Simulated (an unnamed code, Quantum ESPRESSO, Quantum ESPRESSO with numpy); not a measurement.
# Quantum ESPRESSO and the unnamed code on the carriers of LiHF2, part 3 of 4

Wanted: the same band-edge quantities of LiHF2 from two programs at one cell.

Quantum ESPRESSO 7.5 and the unnamed code; DFT LDA, scalar-relativistic, plane waves, GBRV ultrasoft pseudopotentials (the session's first sound run).

So far. Step 2 (Ground state, Quantum ESPRESSO): At this level the gap is 8.20 eV on the k-mesh of the self-consistent run, which can miss the band edges. Step 4 (Effective masses, Quantum ESPRESSO): The refined gap is 8.198 eV, 4 meV under the value on the ground-state mesh, which misses an extremum.

**5. Transport from the interpolated bands, Quantum ESPRESSO**

The bands are interpolated by star functions and summed on a fine mesh. With rigid bands and one relaxation time τ, the Seebeck coefficient is free of τ and the conductivities scale with it.

This step: DFT LDA, scalar-relativistic, plane waves, GBRV ultrasoft pseudopotentials (Quantum ESPRESSO with numpy post-processing).

This step gave:

- hole density-of-states mass at 300 K: 12.8 m_e, all valleys
- electron density-of-states mass at 300 K: 0.762 m_e, all valleys; rough where light
- gap used: 8.198 eV

Mean of the diagonal. The Seebeck coefficient by n-type doping:

```csv
n-type doping (cm^-3),300 K (μV/K),600 K (μV/K),900 K (μV/K)
1.0e17,-655,-746,-800
1.0e18,-457,-548,-602
3.0e18,-364,-453,-508
1.0e19,-263,-351,-405
3.0e19,-176,-259,-312
1.0e20,-97.8,-167,-215
3.0e20,-51.5,-98.1,-136
1.0e21,-24.7,-49.2,-72.4
```

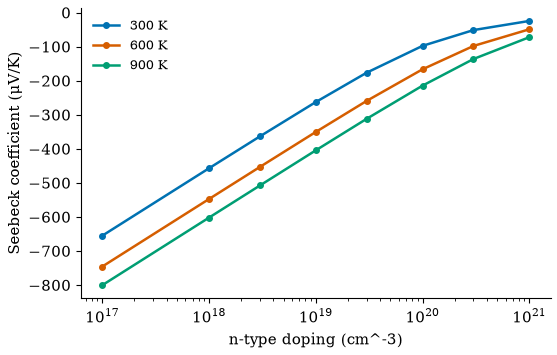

Seebeck coefficient, plotted against n-type doping.

Mean of the diagonal. The Seebeck coefficient by p-type doping:

```csv
p-type doping (cm^-3),300 K (μV/K),600 K (μV/K),900 K (μV/K)
1.0e17,995,1080,1126
1.0e18,797,881,928
3.0e18,702,787,833
1.0e19,599,683,729
3.0e19,504,588,635
1.0e20,401,485,531
3.0e20,308,390,436
1.0e21,209,289,334
```

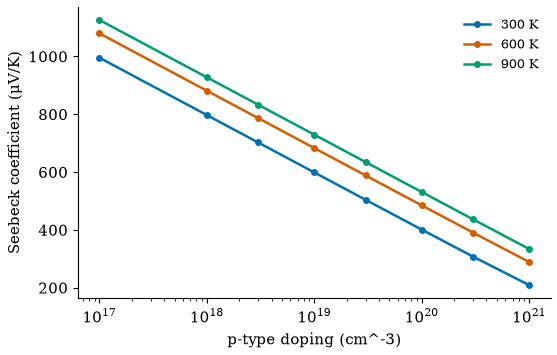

Seebeck coefficient, plotted against p-type doping.

Settings: bands on 12×12×12 points, 1086 star functions (5 a point), sums on 81×81×81; no shift of the gap.

**6. Deformation potentials, Quantum ESPRESSO**

Levels of different cells share no zero. Differences between bands need none; single edges are taken against the potential at the nuclei and a deep semicore band.

Numbers from this step:

| Quantity | Value |
| --- | --- |
| modulus for uniform scaling (Voigt) | 71.2 GPa |
| conduction volume potential | -2.08 eV, from the deepest semicore band |
| valence volume potential | 2.769 eV, from the deepest semicore band |
| longitudinal constants | 87.5, 87.5, 249.9 GPa, along x, y and z of the run's Cartesian frame, ions relaxed |
| effective acoustic potentials | 2.18, 4.21 eV, electrons and holes, as the scattering model takes them: the volume part, with a shear part where a uniaxial potential or b and d were obtained; below cubic symmetry the r.m.s. over the strain directions that were run, each counted once |
| bulk modulus | 56.2 GPa |
| volume deformation potential of the gap | -4.849 eV, dE_gap/dlnV |
| pressure coefficient of the gap | 79.5 meV/GPa |

Central differences at +-0.01; hydro per unit volume strain; mean over a degenerate set; potential at the nuclei: smooth potential under a Gaussian of 0.2 Å, mean over atoms; neither reference gives absolute potentials. Deformation, by row:

```csv
strain,band,point,kx (Å⁻¹),ky (Å⁻¹),kz (Å⁻¹),"dE/d(strain), from the electrostatic potential at the nuclei (eV)",the same from the deepest semicore band (eV),lowest branch less the mean (eV),highest branch less the mean (eV)
hydro,conduction,Γ,0,0,0,-4.718,-2.08,-,-
hydro,valence,"(0.38,0.44,0.44)",0.142,0.082,-0.611,0.131,2.769,-,-
xx,conduction,Γ,0,0,0,-5.081,-3.085,-,-
xx,valence,"(0.38,0.44,0.44)",0.142,0.082,-0.611,-0.177,1.819,-,-
xx,valence,"(0.38,0.44,0.44)",0,-0.164,-0.611,-1.861,0.135,-,-
zz,conduction,Γ,0,0,0,-3.992,-0.077,-,-
zz,valence,"(0.38,0.44,0.44)",0.142,0.082,-0.611,1.846,5.762,-,-
```

One per cent more volume, by uniform scaling, moves the gap of 8.20 eV by -48 meV.

**7. Zone-centre phonons and dielectric response, Quantum ESPRESSO**

The response to fields and displacements at Γ gives ε∞, the Born charges and the optical modes.

This step: DFT LDA, scalar-relativistic, plane waves, GBRV ultrasoft pseudopotentials (Quantum ESPRESSO 7.5).

Input file ph.in:

```
phonons
&INPUTPH
  prefix = 'x'
  outdir = './tmp'
  fildyn = 'g.dyn'
  tr2_ph = 1.0d-16
  epsil  = .true.
/
0.000000000 0.000000000 0.000000000
```

Input file scf.in:

```
&CONTROL
  calculation = 'scf'
  prefix      = 'x'
  outdir      = './tmp'
  pseudo_dir  = './pseudo'
  tprnfor     = .true.
  tstress     = .true.
/
&SYSTEM
  ibrav       = 0
  nat         = 4
  ntyp        = 3
  ecutwfc     = 45.0
  ecutrho     = 270.0
  occupations = 'fixed'
  nbnd        = 11
/
&ELECTRONS
  conv_thr         = 1.0d-12
  mixing_beta      = 0.7
  electron_maxstep = 100
/
ATOMIC_SPECIES
 Li      6.9400  Li.upf
 H       1.0080  H.upf
 F      18.9984  F.upf
CELL_PARAMETERS angstrom
     1.441544658    0.832276197    4.339390720
    -1.441544658    0.832276197    4.339390720
     0.000000000   -1.664552393    4.339390720
ATOMIC_POSITIONS crystal
 Li     0.000000000   0.000000000   0.000000000
 H      0.500000000   0.500000000   0.500000000
 F      0.412503958   0.412503958   0.412503958
 F      0.587496042   0.587496042   0.587496042
K_POINTS automatic
 9 9 9 0 0 0
```

Started as:

```console
OMP_NUM_THREADS=1 mpirun -n 4 ph.x -nk 4 -in ph.in > ph.out
```

Output:

```text
[banner, memory and clock lines left out]
Program PHONON v.7.5

     ./tmp/x.save/

     IMPORTANT: XC functional enforced from input :
     Exchange-correlation= PZ
                           (   1   1   0   0   0   0   0)
     Any further DFT definition will be discarded
     Please, verify this is what you really want

     G-vector sticks info

     Reading collected, re-writing distributed wavefunctions in ./tmp/

     Number and degeneracy of irreps per q-point
       N         xq(1)         xq(2)         xq(3)   N irreps
       1   0.000000000   0.000000000   0.000000000       8
        1   2   1   1   1   2   2   2

     Calculation of q =    0.0000000   0.0000000   0.0000000

     phonons

     bravais-lattice index     =            0
     lattice parameter (alat)  =       8.7829  a.u.
     unit-cell volume          =     210.8008 (a.u.)^3
     number of atoms/cell      =            4
     number of atomic types    =            3
     kinetic-energy cut-off    =      45.0000  Ry
     charge density cut-off    =     270.0000  Ry
     convergence threshold     =      1.0E-16
     beta                      =       0.7000
     number of iterations used =            4
     Exchange-correlation= PZ
                           (   1   1   0   0   0   0   0)

     celldm(1)=    8.78287  celldm(2)=    0.00000  celldm(3)=    0.00000
     celldm(4)=    0.00000  celldm(5)=    0.00000  celldm(6)=    0.00000

     crystal axes: (cart. coord. in units of alat)
               a(1) = (  0.3102  0.1791  0.9337 )
               a(2) = ( -0.3102  0.1791  0.9337 )
               a(3) = (  0.0000 -0.3581  0.9337 )

     reciprocal axes: (cart. coord. in units 2 pi/alat)
               b(1) = (  1.6121  0.9307  0.3570 )
               b(2) = ( -1.6121  0.9307  0.3570 )
               b(3) = ( -0.0000 -1.8614  0.3570 )

     Atoms inside the unit cell:

     Cartesian axes

     site n.  atom      mass           positions (alat units)
        1  Li      6.9400   tau(    1) = (    0.00000    0.00000    0.00000  )
        2  H       1.0080   tau(    2) = (    0.00000    0.00000    1.40050  )
        3  F      18.9984   tau(    3) = (    0.00000    0.00000    1.15542  )
        4  F      18.9984   tau(    4) = (    0.00000    0.00000    1.64557  )

     Computing dynamical matrix for
                    q = (   0.0000000   0.0000000   0.0000000 )

     13 Sym.Ops. (with q -> -q+G )

     G cutoff =  527.5657  (  15745 G-vectors)     FFT grid: ( 45, 45, 45)
     G cutoff =  351.7105  (   8585 G-vectors)  smooth grid: ( 40, 40, 40)
     number of k points=    85
                       cart. coord. in units 2pi/alat
        k(    1) = (   0.0000000   0.0000000   0.0000000), wk =   0.0027435
        k(    2) = (  -0.0000000  -0.2068265   0.0396684), wk =   0.0164609
        k(    3) = (  -0.0000000  -0.4136530   0.0793368), wk =   0.0164609
        k(    4) = (  -0.0000000  -0.6204795   0.1190053), wk =   0.0164609
        k(    5) = (  -0.0000000  -0.8273060   0.1586737), wk =   0.0164609
        k(    6) = (  -0.1791170  -0.1034132   0.0793368), wk =   0.0164609
        k(    7) = (  -0.1791170  -0.3102397   0.1190053), wk =   0.0329218
        k(    8) = (  -0.1791170  -0.5170662   0.1586737), wk =   0.0329218
        k(    9) = (  -0.1791170  -0.7238927   0.1983421), wk =   0.0329218
        k(   10) = (  -0.1791170   0.9307192  -0.1190053), wk =   0.0329218
        k(   11) = (  -0.1791170   0.7238927  -0.0793368), wk =   0.0329218
        k(   12) = (  -0.1791170   0.5170662  -0.0396684), wk =   0.0329218
        k(   13) = (  -0.1791170   0.3102397  -0.0000000), wk =   0.0164609
        k(   14) = (  -0.3582340  -0.2068265   0.1586737), wk =   0.0164609
        k(   15) = (  -0.3582340  -0.4136530   0.1983421), wk =   0.0329218
        k(   16) = (  -0.3582340  -0.6204795   0.2380105), wk =   0.0329218
[...]
k(   78) = (   0.0000000   1.4477854   0.0793368), wk =   0.0164609
        k(   79) = (   0.0000000   1.2409589   0.1190053), wk =   0.0164609
        k(   80) = (  -0.1791170  -0.1034132   0.4363526), wk =   0.0164609
        k(   81) = (  -0.1791170   1.5511987   0.1190053), wk =   0.0329218
        k(   82) = (  -0.1791170   1.3443722   0.1586737), wk =   0.0329218
        k(   83) = (   1.2538190   0.7238927  -0.1983421), wk =   0.0164609
        k(   84) = (  -0.0000000   0.0000000   0.4760210), wk =   0.0054870
        k(   85) = (   0.0000000   1.6546119   0.1586737), wk =   0.0164609

     PseudoPot. # 1 for Li read from file:
     ./pseudo/Li.upf
     Pseudo is Ultrasoft, Zval =  3.0
     Using radial grid of  751 points,  5 beta functions with:
                l(1) =   0
                l(2) =   0
                l(3) =   0
                l(4) =   1
                l(5) =   1
     Q(r) pseudized with 10 coefficients,  rinner =    1.150   1.150   1.150

     PseudoPot. # 2 for H  read from file:
     ./pseudo/H.upf
     Pseudo is Ultrasoft, Zval =  1.0
     Using radial grid of  615 points,  2 beta functions with:
                l(1) =   0
                l(2) =   0
     Q(r) pseudized with  8 coefficients,  rinner =    0.700

     PseudoPot. # 3 for F  read from file:
     ./pseudo/F.upf
     Pseudo is Ultrasoft, Zval =  7.0
     Using radial grid of  799 points,  4 beta functions with:
                l(1) =   0
                l(2) =   0
                l(3) =   1
                l(4) =   1
     Q(r) pseudized with  8 coefficients,  rinner =    0.950   0.950   0.950

     Mode symmetry, D_3d (-3m)  point group:

     Electric field:
     Dielectric constant
     Born effective charges as d Force / d E

     Atomic displacements:
     There are    8 irreducible representations

     Representation     1      1 modes -  To be done

     Representation     2      2 modes -  To be done

     Representation     3      1 modes -  To be done

     Representation     4      1 modes -  To be done

     Representation     5      1 modes -  To be done

     Representation     6      2 modes -  To be done

     Representation     7      2 modes -  To be done

     Representation     8      2 modes -  To be done

     Alpha used in Ewald sum =   2.7000

     Electric Fields Calculation

      thresh= 1.000E-02 alpha_mix =  0.700 |ddv_scf|^2 =  2.041E-08

      thresh= 1.429E-05 alpha_mix =  0.700 |ddv_scf|^2 =  2.007E-08

      thresh= 1.417E-05 alpha_mix =  0.700 |ddv_scf|^2 =  2.484E-10

      thresh= 1.576E-06 alpha_mix =  0.700 |ddv_scf|^2 =  7.909E-13

      thresh= 8.893E-08 alpha_mix =  0.700 |ddv_scf|^2 =  5.301E-14

      thresh= 2.302E-08 alpha_mix =  0.700 |ddv_scf|^2 =  7.788E-16

      thresh= 2.791E-09 alpha_mix =  0.700 |ddv_scf|^2 =  2.986E-17

     End of electric fields calculation

[...]
atom    4  F     Mean Z*:       -0.99246
      Ex  (       -0.73259       -0.00000        0.00000 )
      Ey  (        0.00000       -0.73259        0.00000 )
      Ez  (       -0.00000        0.00000       -1.51218 )

          Effective charges Sum: Mean:       -0.00504
             -0.00511        0.00000       -0.00000
             -0.00000       -0.00511        0.00000
              0.00000        0.00000       -0.00490

          Effective charges (d Force / dE) in cartesian axis with asr applied:
           atom    1  Li    Mean Z*:        1.05867
      E*x (        1.05636        0.00000       -0.00000 )
      E*y (       -0.00000        1.05636       -0.00000 )
      E*z (        0.00000       -0.00000        1.06329 )
           atom    2  H     Mean Z*:        0.92372
      E*x (        0.40627        0.00000       -0.00000 )
      E*y (       -0.00000        0.40627       -0.00000 )
      E*z (        0.00000       -0.00000        1.95863 )
           atom    3  F     Mean Z*:       -0.99120
      E*x (       -0.73132        0.00000       -0.00000 )
      E*y (        0.00000       -0.73132        0.00000 )
      E*z (        0.00000        0.00000       -1.51096 )
           atom    4  F     Mean Z*:       -0.99120
      E*x (       -0.73132       -0.00000        0.00000 )
      E*y (       -0.00000       -0.73132        0.00000 )
      E*z (       -0.00000        0.00000       -1.51096 )

     Representation #   1 mode #   1

     Self-consistent Calculation

      thresh= 1.000E-02 alpha_mix =  0.700 |ddv_scf|^2 =  3.532E-05

      thresh= 5.943E-04 alpha_mix =  0.700 |ddv_scf|^2 =  2.860E-06

      thresh= 1.691E-04 alpha_mix =  0.700 |ddv_scf|^2 =  2.477E-08

      thresh= 1.574E-05 alpha_mix =  0.700 |ddv_scf|^2 =  3.179E-09

      thresh= 5.638E-06 alpha_mix =  0.700 |ddv_scf|^2 =  9.796E-13

      thresh= 9.897E-08 alpha_mix =  0.700 |ddv_scf|^2 =  1.826E-14

      thresh= 1.351E-08 alpha_mix =  0.700 |ddv_scf|^2 =  5.230E-16

      thresh= 2.287E-09 alpha_mix =  0.700 |ddv_scf|^2 =  6.358E-19

     End of self-consistent calculation

     Convergence has been achieved

     Representation #   2 modes #   2   3

     Self-consistent Calculation

      thresh= 1.000E-02 alpha_mix =  0.700 |ddv_scf|^2 =  1.134E-06

[...]
End of self-consistent calculation

     Convergence has been achieved

     Representation #   3 mode #   4

     Self-consistent Calculation

[...]
End of self-consistent calculation

     Convergence has been achieved

     Representation #   4 mode #   5

     Self-consistent Calculation

[...]
End of self-consistent calculation

     Convergence has been achieved

     Representation #   5 mode #   6

     Self-consistent Calculation

[...]
End of self-consistent calculation

     Convergence has been achieved

     Representation #   6 modes #   7   8

     Self-consistent Calculation

[...]
End of self-consistent calculation

     Convergence has been achieved

     Representation #   7 modes #   9  10

     Self-consistent Calculation

[...]
thresh= 8.050E-08 alpha_mix =  0.700 |ddv_scf|^2 =  5.290E-15

      thresh= 7.274E-09 alpha_mix =  0.700 |ddv_scf|^2 =  1.277E-17

     End of self-consistent calculation

     Convergence has been achieved

     Representation #   8 modes #  11  12

     Self-consistent Calculation

      thresh= 1.000E-02 alpha_mix =  0.700 |ddv_scf|^2 =  1.127E-07

      thresh= 3.357E-05 alpha_mix =  0.700 |ddv_scf|^2 =  4.752E-09

      thresh= 6.893E-06 alpha_mix =  0.700 |ddv_scf|^2 =  6.058E-12

      thresh= 2.461E-07 alpha_mix =  0.700 |ddv_scf|^2 =  1.203E-13

      thresh= 3.468E-08 alpha_mix =  0.700 |ddv_scf|^2 =  4.642E-16

      thresh= 2.154E-09 alpha_mix =  0.700 |ddv_scf|^2 =  1.440E-18

     End of self-consistent calculation

     Convergence has been achieved

     Number of q in the star =    1
     List of q in the star:
          1   0.000000000   0.000000000   0.000000000

          Dielectric constant in cartesian axis

          (       1.892597432       0.000000000       0.000000000 )
          (       0.000000000       1.892597432      -0.000000000 )
          (       0.000000000      -0.000000000       2.179071349 )

          Effective charges (d Force / dE) in cartesian axis without acoustic sum rule applied (asr)

           atom    1  Li    Mean Z*:        1.05741
      Ex  (        1.05509        0.00000        0.00000 )
      Ey  (       -0.00000        1.05509        0.00000 )
      Ez  (       -0.00000        0.00000        1.06206 )
           atom    2  H     Mean Z*:        0.92246
      Ex  (        0.40499       -0.00000        0.00000 )
      Ey  (        0.00000        0.40499        0.00000 )
      Ez  (       -0.00000        0.00000        1.95741 )
           atom    3  F     Mean Z*:       -0.99246
      Ex  (       -0.73259       -0.00000       -0.00000 )
      Ey  (        0.00000       -0.73259        0.00000 )
      Ez  (        0.00000        0.00000       -1.51218 )
           atom    4  F     Mean Z*:       -0.99246
      Ex  (       -0.73259       -0.00000        0.00000 )
      Ey  (        0.00000       -0.73259        0.00000 )
      Ez  (       -0.00000        0.00000       -1.51218 )

          Effective charges Sum: Mean:       -0.00504
             -0.00511        0.00000       -0.00000
             -0.00000       -0.00511        0.00000
              0.00000        0.00000       -0.00490

          Effective charges (d Force / dE) in cartesian axis with asr applied:
           atom    1  Li    Mean Z*:        1.05867
      E*x (        1.05636        0.00000       -0.00000 )
      E*y (       -0.00000        1.05636       -0.00000 )
      E*z (        0.00000       -0.00000        1.06329 )
           atom    2  H     Mean Z*:        0.92372
      E*x (        0.40627        0.00000       -0.00000 )
      E*y (       -0.00000        0.40627       -0.00000 )
      E*z (        0.00000       -0.00000        1.95863 )
           atom    3  F     Mean Z*:       -0.99120
      E*x (       -0.73132        0.00000       -0.00000 )
      E*y (        0.00000       -0.73132        0.00000 )
      E*z (        0.00000        0.00000       -1.51096 )
           atom    4  F     Mean Z*:       -0.99120
      E*x (       -0.73132       -0.00000        0.00000 )
      E*y (       -0.00000       -0.73132        0.00000 )
      E*z (       -0.00000        0.00000       -1.51096 )

     Diagonalizing the dynamical matrix

     q = (    0.000000000   0.000000000   0.000000000 )

 **************************************************************************
     freq (    1) =      -0.468445 [THz] =     -15.625659 [cm-1]
     freq (    2) =      -0.468445 [THz] =     -15.625659 [cm-1]
     freq (    3) =      -0.397755 [THz] =     -13.267672 [cm-1]
     freq (    4) =       5.142464 [THz] =     171.534131 [cm-1]
     freq (    5) =       5.142464 [THz] =     171.534131 [cm-1]
     freq (    6) =      10.269455 [THz] =     342.552158 [cm-1]
     freq (    7) =      10.269455 [THz] =     342.552158 [cm-1]
     freq (    8) =      11.607391 [THz] =     387.180891 [cm-1]
     freq (    9) =      20.621962 [THz] =     687.874602 [cm-1]
     freq (   10) =      32.938623 [THz] =    1098.714199 [cm-1]
     freq (   11) =      32.938623 [THz] =    1098.714199 [cm-1]
     freq (   12) =      60.534637 [THz] =    2019.218138 [cm-1]
 **************************************************************************

     Mode symmetry, D_3d (-3m)  point group:

     freq (   1-   2) =        -15.6  [cm-1]   --> E_u  L_3'       I
     freq (   3-   3) =        -13.3  [cm-1]   --> A_2u L_2'       I
     freq (   4-   5) =        171.5  [cm-1]   --> E_g  L_3        R
     freq (   6-   7) =        342.6  [cm-1]   --> E_u  L_3'       I
     freq (   8-   8) =        387.2  [cm-1]   --> A_2u L_2'       I
     freq (   9-   9) =        687.9  [cm-1]   --> A_1g L_1        R
     freq (  10-  11) =       1098.7  [cm-1]   --> E_u  L_3'       I
     freq (  12-  12) =       2019.2  [cm-1]   --> A_2u L_2'       I
```

ε∞:

```
1.89 0.00 0.00
0.00 1.89 0.00
0.00 0.00 2.18
```

Born charge (rows field, columns displacement), before the sum rule (e), principal values of the symmetric part by kind of site:

```csv
atom,atoms with these values,low,middle,high,mean
Li1,1,1.06,1.06,1.06,1.06
H2,1,0.41,0.41,1.96,0.92
F3,2,-1.51,-0.73,-0.73,-0.99
```

In full for F3:

```
-0.73  0.00  0.00
 0.00 -0.73  0.00
 0.00  0.00 -1.51
```

Normalised displacements of the dynamical-matrix file; no sum rule. The modes at Γ (shares of kinetic energy by element, %) (negative means imaginary):

```csv
mode,frequency (cm⁻¹),symmetry,Li %,H %,F %
1,-15.6,E_u L_3' I,15,2,83
2,-15.6,E_u L_3' I,15,2,83
3,-13.3,A_2u L_2' I,15,2,83
4,171.5,E_g L_3 R,0,0,100
5,171.5,E_g L_3 R,0,0,100
6,342.6,E_u L_3' I,85,0,15
7,342.6,E_u L_3' I,85,0,15
8,387.2,A_2u L_2' I,83,0,16
9,687.9,A_1g L_1 R,0,0,100
10,1098.7,E_u L_3' I,0,97,3
11,1098.7,E_u L_3' I,0,97,3
12,2019.2,A_2u L_2' I,1,97,1
```

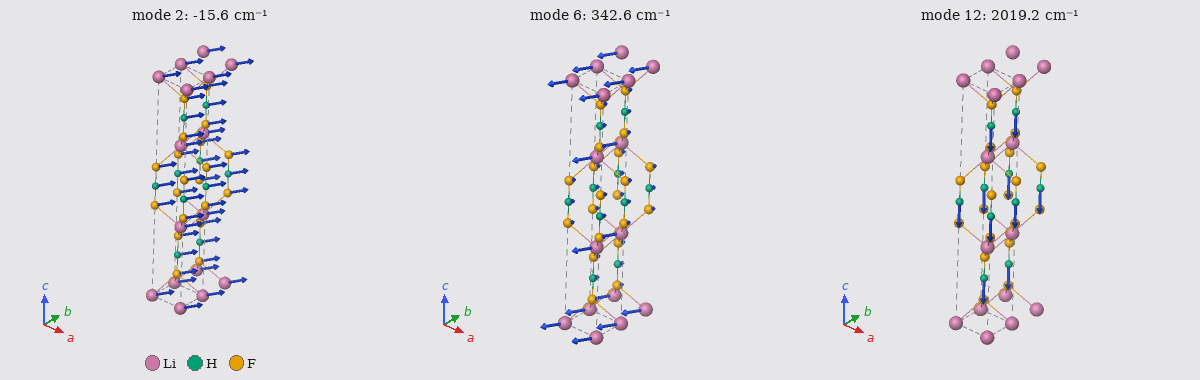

Displacement patterns of modes 2, 6 and 12 at Γ; arrows are exaggerated. Bonds to atoms that aren't drawn are left out. 1×2×1 conventional cells are drawn. Some periodic images of atoms are drawn too.

(Continued in part 4 of 4.)

[Launcher and loader lines and one remark on files are left out of these logs.]

[Logs are printed without paths, hosts, clocks, repeated set-up lines and the standing remarks that a program may print on its own settings, such as how far it seeks lower states.]

[Hosts, paths, dates, database ids (printed as entryN), source tags and the programs' standing remarks are cut or masked in the printed files.]
